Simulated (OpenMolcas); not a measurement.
**Multiconfigurational calculation for Cu²⁺**

System: Cu²⁺, among 6 point charges of −1.5 e at 1.69 Å, octahedron (Oh), whose field is part of the energies.
Method: state-averaged SS-CASPT2, IPEA shift 0.25, imaginary shift 0.1 hartree, closed shells 3s 3p correlated, active space 9 electrons in the shell 3d, basis ANO-RCC-VDZP, DKH2 scalar Hamiltonian, spin-orbit coupling by RASSI with atomic mean-field integrals (OpenMolcas).

Input file:
```
&GATEWAY
Coord
1

Cu 0.0 0.0 0.0
Basis=ANO-RCC-VDZP
Group=XYZ
NoMove
AngMom=0.0 0.0 0.0
AMFI
XField
3 Angstrom 0
1.690000 0.000000 0.000000 -1.500000
0.000000 1.690000 0.000000 -1.500000
0.000000 0.000000 1.690000 -1.500000
&SEWARD
&RASSCF
FileOrb=start.orb
Symmetry=1
Spin=2
nActEl=9 0 0
Inactive=3 6
Ras2=5 0
CIRoot=5 5 1
SDav=5
CIMx=300
Iter=120 100
PrWF=0.3
OrbListing=Nothing
MaxOrb=0
>>> COPY $Project.JobIph JOB001
&RASSI
NrOfJobIphs=1 5
1 2 3 4 5
IphNames
JOB001
EJob
SpinOrbit
DIPRint=1.0
SOCoupling=1000.0
Subsets=2
Property=9
'ANGMOM' 1 'ANGMOM' 2 'ANGMOM' 3 'MLTPL  1' 1 'MLTPL  1' 2 'MLTPL  1' 3
'AMFI' 1 'AMFI' 2 'AMFI' 3
SOProperty=3
'ANGMOM' 1 'ANGMOM' 2 'ANGMOM' 3
>>> COPY JOB001 $Project.JobIph
&CASPT2
Multistate=5 1 2 3 4 5
NoMult
Frozen=2 3
IPEA=0.25
Imaginary=0.1
MaxIter=60
WThr=0.0 0.3 0.05
PrWF=0.5
NoMix
```

The file start.orb holds starting orbitals from an earlier step. A driver script formed the levels outside the program, from RASSI's spin-orbit matrix and the CASPT2 energies (for multi-state variants, the effective Hamiltonian), averaged over the components of each term or state. The log and the time are those of the CASPT2 step.

Hardware: 1 thread of Arm Neoverse N1, 24 GiB of memory available, shared host.

Run as:
```bash
OMP_NUM_THREADS=1 MOLCAS_MEM=1689 MOLCAS_PROJECT=a pymolcas a.inp > a.log  # once for each step of the input, in one work folder
```

Log (extracts):
```
--- CASPT2 ---
Orbital specifications:
      -----------------------

      Symmetry species                           1   2
                                                ag  au
      Frozen orbitals                            2   3
      Inactive orbitals                          1   3
      Active orbitals                            5   0
      Secondary orbitals                         7  13
      Deleted orbitals                           0   0
      Number of basis functions                 15  19
Type of calculation                        SS-CASPT2
      Fock operator                              state-specific
      IPEA shift                                 0.25
      Real shift                                 0.00
      Imaginary shift                            0.10
      The input orbitals will be transformed to quasi-canonical
Reference energy:       -1657.8786963702
      E2 (Non-variational):      -0.5313647288
      Shift correction:          -0.0001356273
      E2 (Variational):          -0.5315003561
      Total energy:           -1658.4101967264
      Residual norm:              0.0000002397
      Reference weight:           0.93040
      Contributions to the CASPT2 correlation energy
      Active & Virtual Only:         -0.3057138803
      One Inactive Excited:          -0.1759381962
      Two Inactive Excited:          -0.0497126523
Reference energy:       -1657.8786963702
      E2 (Non-variational):      -0.5313693530
      Shift correction:          -0.0001366627
      E2 (Variational):          -0.5315060157
      Total energy:           -1658.4102023860
      Residual norm:              0.0000002913
      Reference weight:           0.93039
      Contributions to the CASPT2 correlation energy
      Active & Virtual Only:         -0.3057175813
      One Inactive Excited:          -0.1759390232
      Two Inactive Excited:          -0.0497127485
::    CASPT2 Root  1     Total energy:  -1658.41019673
::    CASPT2 Root  2     Total energy:  -1658.41020239
::    CASPT2 Root  3     Total energy:  -1658.38107045
::    CASPT2 Root  4     Total energy:  -1658.38106835
::    CASPT2 Root  5     Total energy:  -1658.38107045
```

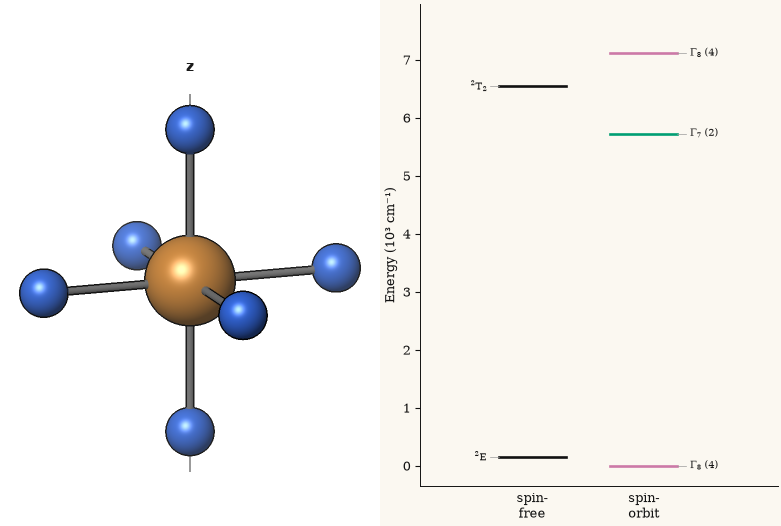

*Cu²⁺ (3d⁹) among 6 point charges of −1.5 e at 1.69 Å, arranged as: octahedron (Oh), with its levels. Labels give the representation in O, Td, D4 or D3 as the site allows (double group for half-integer spin) where it could be assigned and, in brackets, the degeneracy; spin-free states, where drawn, share the zero of the spin-orbit levels.*

The ground level is Γ₈, 4-fold degenerate, 100 % from states of spin multiplicity 2. The next level lies at 5,730 cm⁻¹ (Γ₇). The lowest spin-free state is ²E, from the free-ion D term; of the same spin there follows at 6,390 cm⁻¹ (²T₂) above it. A ligand-field fit to the spin-free states gives |10Dq| = 6,390 cm⁻¹.

Results in brief:

- outcome: converged
- energy of the lowest spin-free term: −1658.41020 hartree
- energy of the lowest spin-orbit level: −1658.41091 hartree
- CASPT2 correlation energy: −0.5315 hartree
- largest spread among components of a term: 1.2 cm⁻¹
- lowest reference weight: 0.930
- wall time: 0.77 s

Remarks:

Limits: orbital doublet at a regular site, Jahn-Teller distortion not allowed for; point charges lack covalency, field too small at true ligand charges.
